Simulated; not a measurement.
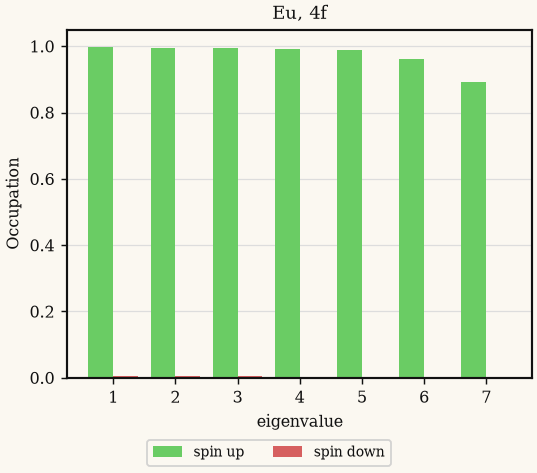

Eigenvalues of the local occupation matrix of the f shell (Löwdin-orthogonalised atomic projectors).

The material is EuAl$_{12}$Ag$_{8}$Bi$_{3}$ (alloy), 24 atoms in the cell; a = 7.11 Å, b = 7.11 Å, c = 9.70 Å, α = 90.00°, β = 90.00°, γ = 103.97°.

Level of theory: DFT r2SCAN, scalar-relativistic, plane waves, PAW, spin-polarised, one k point, Γ.

How many states of the shell are filled, counting eigenvalues over 0.6?

Answer. Counting eigenvalues over 0.6 as filled, Eu has 7 filled f states (f⁷), 7 up and 0 down; the eigenvalues sum to 6.8.

The run may have settled in a state above the lowest, so this need not be the ground state. The atoms aren't at rest in this cell (largest force 0.6 eV/Å), so the relaxed material can differ. The k mesh is coarse for this system. Spin-orbit coupling is left out, which matters for Bi and Eu. Open shells can settle in several states, and this one need not be the lowest.

The r2SCAN single point behind this (24 atoms in its input) took 21 s on 8 threads of Arm Neoverse V2, with a peak memory of 1.6 GiB. Command: `dft run input.yaml --threads 8 --pin off --max-ram 14336MiB --backend cpu --events-out ev --progress --plain --runs-dir out`. The host was shared, and the program was a development build.
